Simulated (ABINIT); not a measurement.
# RbH (Fm-3m): G0W0 in ABINIT against the bands in the screening

Aim: move the bands in the screening of a G0W0 run on RbH (Fm-3m) over a wide range.

Main program and level: ABINIT 10.8.3; LDA and many-body steps on it, plane waves.

The database entry behind the starting cell differs from later determinations by our own check (0.1 to 0.3 % short, probably kX units), so it need not match the best structure at ambient conditions.

### 1. Starting point

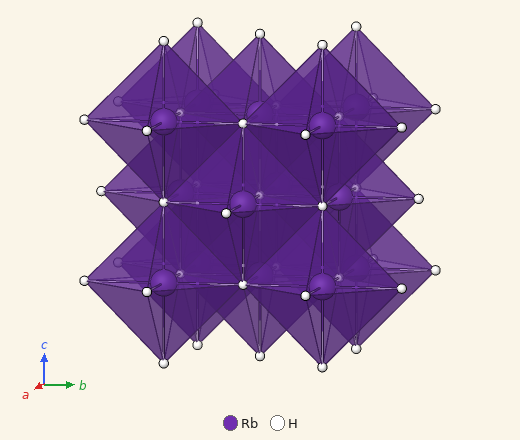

Start, viewed slightly off an axis; rubidium purple, hydrogen white. This picture shows the conventional cell, with its axes. Some periodic images of atoms are drawn too.

Structure file:

```cif
data_structure
_symmetry_space_group_name_H-M 'P 1'
_symmetry_Int_Tables_number 1
_cell_length_a 4.2688
_cell_length_b 4.2688
_cell_length_c 4.2688
_cell_angle_alpha 60.000
_cell_angle_beta 60.000
_cell_angle_gamma 60.000
_cell_volume 55.01
loop_
_atom_site_label
_atom_site_type_symbol
_atom_site_fract_x
_atom_site_fract_y
_atom_site_fract_z
_atom_site_occupancy
Rb1 Rb 0.00000 0.00000 0.00000 1
H2 H 0.50000 0.50000 0.50000 1
```

The cell and positions come from the Crystallography Open Database and are kept as given unless a step says otherwise.

### 2. Screening, 4×4×4 mesh, 13 bands, screening to 106.1 eV

This step: ABINIT 10.8.3; RPA screening on LDA, plane waves, norm-conserving pseudopotentials.

The RPA dielectric matrix is built and inverted for each q.

Contents of run.abi:

```
acell 3*1.0 Angstrom
rprim 
  0.000000000000 3.018500000000 3.018500000000
  3.018500000000 0.000000000000 3.018500000000
  3.018500000000 3.018500000000 0.000000000000
ntypat 2
znucl 37 1
natom 2
typat 1 2
xred 
  0.000000000000 0.000000000000 0.000000000000
  0.500000000000 0.500000000000 0.500000000000
pp_dirpath "pseudos"
pseudos "Rb.upf, H.upf"
ecut 31
ngkpt 4 4 4
nshiftk 1
shiftk 0 0 0
kptopt 1
chksymbreak 0
istwfk *1
occopt 1
irdwfk 1
optdriver 3
nband 13
ecuteps 3.9
inclvkb 2
awtr 1
symchi 1
indata_prefix "in"
outdata_prefix "out"
tmpdata_prefix "tmp"
```

Launch:

```sh
$ OMP_NUM_THREADS=1 mpirun -n 4 abinit run.abi > log
```

Log:

```text
.Version 10.8.3 of ABINIT. v10.8.2 released Aug 2026.

 Symmetries : space group Fm -3 m (#225); Bravais cF (face-center cubic)
[... echo of the input left out ...]
== DATASET  1 ==================================================================
-   mpi_nproc: 4, omp_nthreads: 1 (-1 if OMP is not activated)

--- !DatasetInfo
iteration_state: {dtset: 1, }
dimensions: {natom: 2, nkpt: 8, mband: 13, nsppol: 1, nspinor: 1, nspden: 1, mpw: 3119, }
cutoff_energies: {ecut:  31.0, pawecutdg:  -1.0, }
electrons: {nelect:   1.00000000E+01, charge:   0.00000000E+00, occopt:   1.00000000E+00, tsmear:   1.00000000E-02, }

 SCREENING: Calculation of the susceptibility and dielectric matrices

 Based on a program developped by R.W. Godby, V. Olevano, G. Onida, and L. Reining.
 Incorporated in ABINIT by V. Olevano, G.-M. Rignanese, and M. Torrent.
.Using double precision arithmetic ; gwpc =  8

[... cell and pseudopotentials left out ...]
--------------------------------------------------------------------------------

 ==== K-mesh for the wavefunctions ====
 Number of points in the irreducible wedge :     8
[... list of points left out ...]
 Together with 48 symmetry operations and time-reversal symmetry
 yields    64 points in the full Brillouin Zone.

 ==== Q-mesh for the screening function ====
 Number of points in the irreducible wedge :     8
[... list of points left out ...]
 Together with 48 symmetry operations and time-reversal symmetry
 yields    64 points in the full Brillouin Zone.

 setmesh: FFT mesh size selected  =    27x   27x   27
          total number of points  =        19683

 vcoul_init : cutoff-mode = AUXILIARY_FUNCTION
 q-points for optical limit:   1
     1)      0.000010    0.000020    0.000030

- screening: taking advantage of time-reversal symmetry
- Maximum band index for partially occupied states nbvw = 5
- Remaining bands to be divided among processors   nbcw = 8
- Number of bands treated by each node ~2

 Number of electrons calculated from density =   10.0000; Expected =   10.0000
 average of density, n =  0.026940
 r_s =    2.0694
 omega_plasma =   15.8327 [eV]

 calculating chi0 at frequencies [eV] :
  1    0.000000E+00    0.000000E+00
  2    0.000000E+00    1.583272E+01

--------------------------------------------------------------------------------
  q-point number  1        q = ( 0.000000, 0.000000, 0.000000) [r.l.u.]
--------------------------------------------------------------------------------
[... chi0 elements left out ...]
 For q-point:  0.000010 0.000020 0.000030
  dielectric constant =   2.8673
  dielectric constant without local fields =   3.2585

  Average fulfillment of the sum rule on Im[epsilon] for q-point    1 :     24.26  [%]
[... wings left out ...]
  q-point number  2        q = ( 0.250000, 0.000000, 0.000000) [r.l.u.]
--------------------------------------------------------------------------------
[... chi0 elements left out ...]
  Average fulfillment of the sum rule on Im[epsilon] for q-point    2 :     61.90  [%]

 [... 6 further q-points ...]
```

The job ended after 2.4 s (4 MPI ranks of Arm Neoverse V2, shared host; peak memory 0.12 GiB; 9 s of CPU time).

This step gave:

- ε∞ with local fields, on this mesh, along the program's q direction: 2.867
- the same without local fields: 3.259
- plasma frequency: 15.83 eV
- plane waves in the screening matrix: 137

Local fields lower ε∞ by 12 %.

### 3. 13 bands

The self-energy is evaluated for the states that the input lists, and the levels follow from it, in one-shot runs by the linearised quasiparticle equation.

This step: G0W0 on LDA, plane waves, norm-conserving pseudopotentials.

run.abi: that of step 2 with these lines changed.

```diff
@@ -23,8 +23,17 @@
 irdwfk 1
-optdriver 3
-nband 13
+optdriver 4
+nband 36
+gwcalctyp 0
+ecutsigx 31
+symsigma 1
+nkptgw 2
+kptgw 
+  0.5000000000 0.0000000000 0.0000000000
+  0.0000000000 0.0000000000 0.0000000000
+bdgw 
+  3 8
+  2 9
 ecuteps 3.9
-inclvkb 2
-awtr 1
-symchi 1
+irdscr 1
+ppmodel 1
 indata_prefix "in"
```

Log:

```text
.Version 10.8.3 of ABINIT. v10.8.2 released Aug 2026.

 Symmetries : space group Fm -3 m (#225); Bravais cF (face-center cubic)
[... echo of the input left out ...]
== DATASET  1 ==================================================================
-   mpi_nproc: 4, omp_nthreads: 1 (-1 if OMP is not activated)

--- !DatasetInfo
iteration_state: {dtset: 1, }
dimensions: {natom: 2, nkpt: 8, mband: 36, nsppol: 1, nspinor: 1, nspden: 1, mpw: 3119, }
cutoff_energies: {ecut:  31.0, pawecutdg:  -1.0, }
electrons: {nelect:   1.00000000E+01, charge:   0.00000000E+00, occopt:   1.00000000E+00, tsmear:   1.00000000E-02, }

 SIGMA: Calculation of the GW corrections

 Based on a program developped by R.W. Godby, V. Olevano, G. Onida, and L. Reining.
 Incorporated in ABINIT by V. Olevano, G.-M. Rignanese, and M. Torrent.
.Using double precision arithmetic ; gwpc =  8

[... cell and pseudopotentials left out ...]
--------------------------------------------------------------------------------

 ==== K-mesh for the wavefunctions ====
 Number of points in the irreducible wedge :     8
[... list of points left out ...]
 Together with 48 symmetry operations and time-reversal symmetry
 yields    64 points in the full Brillouin Zone.

 ==== Q-mesh for screening function ====
 Number of points in the irreducible wedge :     8
[... list of points left out ...]
 Together with 48 symmetry operations and time-reversal symmetry
 yields    64 points in the full Brillouin Zone.

 vcoul_init : cutoff-mode = AUXILIARY_FUNCTION
 q-points for optical limit:   1
     1)      0.000010    0.000020    0.000030
 setmesh: FFT mesh size selected  =    45x   45x   45
          total number of points  =        91125

 Number of electrons calculated from density =   10.0000; Expected =   10.0000
 average of density, n =  0.026940
 r_s =    2.0694
 omega_plasma =   15.8327 [eV]

 === KS Band Gaps ===
  >>>> For spin  1
   Minimum direct gap =   2.5356 [eV], located at k-point      :   0.5000  0.0000  0.0000
   Fundamental gap    =   2.5356 [eV], Top of valence bands at :   0.5000  0.0000  0.0000
                                       Bottom of conduction at :   0.5000  0.0000  0.0000
 SIGMA fundamental parameters:
 PLASMON POLE MODEL  1
 number of plane-waves for SigmaX                 3119
 number of plane-waves for SigmaC and W            137
 number of plane-waves for wavefunctions          3119
 number of bands                                    36
 number of independent spin polarizations            1
 number of spinorial components                      1
 number of k-points in IBZ                           8
 number of q-points in IBZ                           8
 number of symmetry operations                      48
 number of k-points in BZ                           64
 number of q-points in BZ                           64
 number of frequencies for dSigma/dE                 9
 frequency step for dSigma/dE [eV]                0.25
 number of omega for Sigma on real axis              0
 max omega for Sigma on real axis  [eV]           0.00
 zcut for avoiding poles [eV]                     0.10

 EPSILON^-1 parameters (SCR file):
 dimension of the eps^-1 matrix on file            137
 dimension of the eps^-1 matrix used               137
 number of plane-waves for wavefunctions          3119
 number of bands                                    13
 number of q-points in IBZ                           8
 number of frequencies                               2
 number of real frequencies                          1
 number of imag frequencies                          1

 matrix elements of self-energy operator (all in [eV])

 Perturbative Calculation

--- !SelfEnergy_ee
iteration_state: {dtset: 1, }
kpoint     : [   0.500,    0.000,    0.000, ]
spin       : 1
KS_gap     :    2.536
QP_gap     :    4.933
Delta_QP_KS:    2.398
data: !SigmaeeData |
     Band     E0 <VxcDFT>   SigX SigC(E0)      Z dSigC/dE  Sig(E)    E-E0       E
        3 -10.629 -15.147 -20.890   2.920   0.782  -0.279 -17.354  -2.206 -12.836
        4 -10.629 -15.147 -20.890   2.920   0.782  -0.279 -17.354  -2.206 -12.836
        5  -0.550 -10.050 -13.445   2.029   0.779  -0.284 -11.113  -1.063  -1.613
        6   1.985  -6.866  -2.799  -2.478   0.840  -0.190  -5.531   1.335   3.320
        7   5.472  -8.410  -3.519  -2.645   0.832  -0.202  -6.540   1.870   7.342
        8   5.472  -8.410  -3.519  -2.645   0.832  -0.202  -6.540   1.870   7.342

--- !SelfEnergy_ee
iteration_state: {dtset: 1, }
kpoint     : [   0.000,    0.000,    0.000, ]
spin       : 1
KS_gap     :    8.543
QP_gap     :   10.946
Delta_QP_KS:    2.403
data: !SigmaeeData |
     Band     E0 <VxcDFT>   SigX SigC(E0)      Z dSigC/dE  Sig(E)    E-E0       E
[...]
7   6.044  -8.470  -3.307  -2.820   0.826  -0.211  -6.535   1.935   7.979
        8   6.044  -8.470  -3.307  -2.820   0.826  -0.211  -6.535   1.935   7.979
        9   6.044  -8.470  -3.307  -2.820   0.826  -0.211  -6.535   1.935   7.979

== END DATASET(S) ==============================================================
================================================================================

 -outvars: echo values of variables after computation  --------
           etotal      0.0000000000E+00
            nband          36
             nkpt           8
          spgroup         225
 [... the other variables as echoed above ...]

 Calculation completed.
```

Run time: 3.4 s. Hardware: 4 MPI ranks; peak memory 0.5 GiB.

Numbers from this step:

| Item | Value |
| --- | --- |
| G0W0 gap on the points computed | 4.933 eV |
| starting gap on the mesh | 2.536 eV |
| k of the valence top | 0.5, 0, 0 |
| k of the conduction bottom | 0.5, 0, 0 |
| Z at the valence top | 0.779 |
| Z at the conduction bottom | 0.84 |
| least direct G0W0 gap on the computed points | 4.933 eV |

The gap on the mesh goes from 2.54 eV to 4.93 eV, a correction of +2.40 eV.

### 4. Screening, 4×4×4 mesh, 36 bands, screening to 106.1 eV

This step: RPA screening on LDA, plane waves, norm-conserving pseudopotentials.

run.abi: that of step 3 with these lines changed.

```diff
@@ -23,17 +23,8 @@
 irdwfk 1
-optdriver 4
+optdriver 3
 nband 36
-gwcalctyp 0
-ecutsigx 31
-symsigma 1
-nkptgw 2
-kptgw 
-  0.5000000000 0.0000000000 0.0000000000
-  0.0000000000 0.0000000000 0.0000000000
-bdgw 
-  3 8
-  2 9
 ecuteps 3.9
-irdscr 1
-ppmodel 1
+inclvkb 2
+awtr 1
+symchi 1
 indata_prefix "in"
```

Log:

```text
.Version 10.8.3 of ABINIT. v10.8.2 released Aug 2026.

 Symmetries : space group Fm -3 m (#225); Bravais cF (face-center cubic)
[... echo of the input left out ...]
== DATASET  1 ==================================================================
-   mpi_nproc: 4, omp_nthreads: 1 (-1 if OMP is not activated)

--- !DatasetInfo
iteration_state: {dtset: 1, }
dimensions: {natom: 2, nkpt: 8, mband: 36, nsppol: 1, nspinor: 1, nspden: 1, mpw: 3119, }
cutoff_energies: {ecut:  31.0, pawecutdg:  -1.0, }
electrons: {nelect:   1.00000000E+01, charge:   0.00000000E+00, occopt:   1.00000000E+00, tsmear:   1.00000000E-02, }

 SCREENING: Calculation of the susceptibility and dielectric matrices

 Based on a program developped by R.W. Godby, V. Olevano, G. Onida, and L. Reining.
 Incorporated in ABINIT by V. Olevano, G.-M. Rignanese, and M. Torrent.
.Using double precision arithmetic ; gwpc =  8

[... cell and pseudopotentials left out ...]
--------------------------------------------------------------------------------

 ==== K-mesh for the wavefunctions ====
 Number of points in the irreducible wedge :     8
[... list of points left out ...]
 Together with 48 symmetry operations and time-reversal symmetry
 yields    64 points in the full Brillouin Zone.

 ==== Q-mesh for the screening function ====
 Number of points in the irreducible wedge :     8
[... list of points left out ...]
 Together with 48 symmetry operations and time-reversal symmetry
 yields    64 points in the full Brillouin Zone.

 setmesh: FFT mesh size selected  =    27x   27x   27
          total number of points  =        19683

 vcoul_init : cutoff-mode = AUXILIARY_FUNCTION
 q-points for optical limit:   1
     1)      0.000010    0.000020    0.000030

- screening: taking advantage of time-reversal symmetry
- Maximum band index for partially occupied states nbvw = 5
- Remaining bands to be divided among processors   nbcw = 31
- Number of bands treated by each node ~7

 Number of electrons calculated from density =   10.0000; Expected =   10.0000
 average of density, n =  0.026940
 r_s =    2.0694
 omega_plasma =   15.8327 [eV]

 calculating chi0 at frequencies [eV] :
  1    0.000000E+00    0.000000E+00
  2    0.000000E+00    1.583272E+01

--------------------------------------------------------------------------------
  q-point number  1        q = ( 0.000000, 0.000000, 0.000000) [r.l.u.]
--------------------------------------------------------------------------------
[... chi0 elements left out ...]
 For q-point:  0.000010 0.000020 0.000030
  dielectric constant =   2.8983
  dielectric constant without local fields =   3.3165

  Average fulfillment of the sum rule on Im[epsilon] for q-point    1 :     63.65  [%]
[... wings left out ...]
  q-point number  2        q = ( 0.250000, 0.000000, 0.000000) [r.l.u.]
--------------------------------------------------------------------------------
[... chi0 elements left out ...]
  Average fulfillment of the sum rule on Im[epsilon] for q-point    2 :     84.75  [%]

 [... 6 further q-points ...]
```

The job ended after 4 s (4 MPI ranks; peak memory 0.47 GiB; 16 s of CPU time).

This step gave:

```
ε∞ with local fields, on this mesh, along the program's q direction : 2.898
the same without local fields                                       : 3.317
plasma frequency                                                    : 15.83 eV
plane waves in the screening matrix                                 : 137
```

(Continued in part 2 of 2.)

[Paths, hosts, dates, memory and timing lines, banners, echoed tables and standing remarks are left out of the program output.]

[Logs are printed without paths, hosts, clocks, repeated set-up lines and the standing remarks that a program may print on its own settings, such as how far it seeks lower states.]

[Runs of the session that timed out or met a known fault of the program may be left out.]

[Hosts, paths, dates, database ids (printed as entryN), source tags and the programs' standing remarks are cut or masked in the printed files.]

[G0W0 gaps are taken among the corrected bands and points alone; a level outside them can change the order at an edge.]

[Where the unnamed code stands beside ABINIT at settings called matched, ABINIT's density can come from a denser mesh and the files from another edition; pairs whose starting gaps differed by over 0.03 eV were left out, so agreement reads better than it is.]
